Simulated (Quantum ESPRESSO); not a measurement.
# Infrared lines of NaF

Villiaumite (NaF, space group Fm3̄m, No. 225), with a = 4.523 Å. The modes were computed with LDA in Quantum ESPRESSO (a plane-wave cutoff of 748 eV and 8 × 8 × 8 k-points), at the computed lattice constants. Each line is drawn with a width of 8 cm⁻¹, chosen for the plot; the lines are those of transverse modes, and the longitudinal ones of polar modes lie higher.

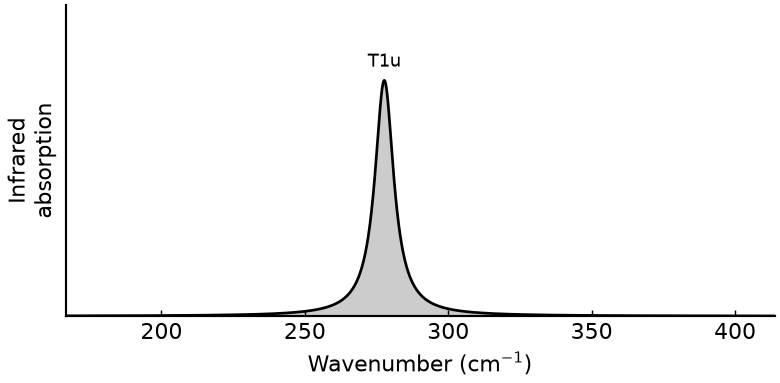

With two atoms in the primitive cell there are 3 optical modes. The two transverse ones lie at 277.7 cm⁻¹; the longitudinal one is lifted by its electric field.

Wall times in the study that this comes from, which may hold more runs than are used here (LDA, NaF, 2 atoms, k-mesh 8×8×8, cutoff 55 Ry), on shared hosts:

| program | run | hardware | wall time |
| --- | --- | --- | --- |
| Quantum ESPRESSO's pw.x | SCF | 4 MPI ranks of Arm Neoverse V1 | 3 s |
| Quantum ESPRESSO's ph.x | phonons by linear response | 4 MPI ranks of Arm Neoverse V1 | 38 s |
| Quantum ESPRESSO's dynmat.x | zone-centre modes, IR and Raman | 1 thread of Arm Neoverse V1 | 0.45 s |

Each time is that of one step. Some steps read the files of earlier runs, which need not all be listed here.

[This study's Quantum ESPRESSO runs used version 7.5.]
